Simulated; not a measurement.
# Density of states of 1T-PbI₂ monolayer

1T-PbI₂ monolayer, a = 4.555 Å in the plane. A PBEsol calculation by the program (a plane-wave cutoff of 420 eV and 6 × 6 × 1 k-points). The curves are smoothed (Gaussian, σ = 0.17 eV). Zero is the top of the valence band.

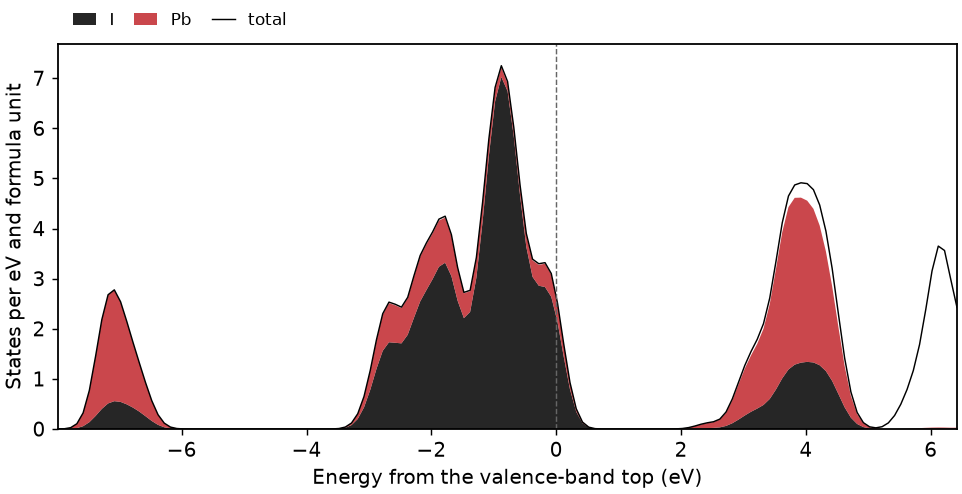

At the top of the valence band, within 1 eV of its edge, the states are nearly all I 5p (93 %). A gap of 2.4 eV follows; the lowest empty states (up to 1.5 eV above the edge) are mainly Pb 6p (72 %) with I 5p (20 %). The highest peak of filled states in the plot, at about −0.9 eV, is nearly all I 5p (97 %).

PBEsol as a rule gives too small a gap. Spin–orbit coupling is left out. It splits the 6p states of Pb by over 1 eV, which narrows such gaps, often by several tenths of an eV.

The run (SCF, states at listed k-points and DOS, PBEsol, PbI2, 3 atoms, k-mesh 6×6×1, cutoff 420 eV) took 7.4 s on 4 threads of Arm Neoverse V1, shared host.
